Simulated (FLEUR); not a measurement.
System: CmPd₃, space group Pm-3m (No. 221).

The given structure:
```yaml
crystal:
  lattice:
    - [4.14700, 0.00000, 0.00000]
    - [0.00000, 4.14700, 0.00000]
    - [0.00000, 0.00000, 4.14700]
  atoms:
    - { symbol: Cm, position: [0.00000, 0.00000, 0.00000] }
    - { symbol: Pd, position: [0.50000, 0.50000, 0.00000] }
    - { symbol: Pd, position: [0.50000, 0.00000, 0.50000] }
    - { symbol: Pd, position: [0.00000, 0.50000, 0.50000] }
```

Method: all-electron LAPW DFT, collinear spins; energies at scaled volumes of the given cell, shape and fractions fixed, counted from the fit's minimum, third-order Birch-Murnaghan fit (FLEUR MaX-R8.1 (later development tree)). Level: PBE, collinear spin, no spin-orbit coupling.

```csv
setting,value
k mesh,7×7×7
occupations,Fermi–Dirac
smearing width,0.05 eV
potentials,all electron
program settings,"basis FLAPW, kmax 4.1 1/bohr"
```

Describe the result: the energy against volume. The volume takes the values 17.12, 17.47, 17.83, 18.19, 18.54, 18.90 Å³/atom.

A third-order Birch–Murnaghan fit gives V0 = 18.09 Å³/atom, B0 = 123 GPa and B′ = 5.3. The energy is 22.41 meV/atom at volume 17.12 Å³/atom and 12.83 meV/atom at 18.90 Å³/atom; the lowest computed point is at volume 18.19 Å³/atom (0.25 meV/atom).

```json
{"volume (Å³/atom)": "17.12", "energy (meV/atom)": "22.41"}
{"volume (Å³/atom)": "17.47", "energy (meV/atom)": "8.56"}
{"volume (Å³/atom)": "17.83", "energy (meV/atom)": "1.44"}
{"volume (Å³/atom)": "18.19", "energy (meV/atom)": "0.25"}
{"volume (Å³/atom)": "18.54", "energy (meV/atom)": "4.17"}
{"volume (Å³/atom)": "18.90", "energy (meV/atom)": "12.83"}
```

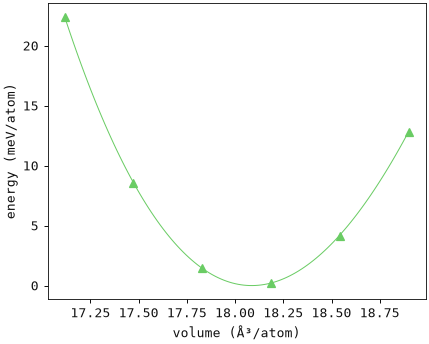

Keep in mind: may lie on a higher state; spin-orbit coupling left out, heavy elements.
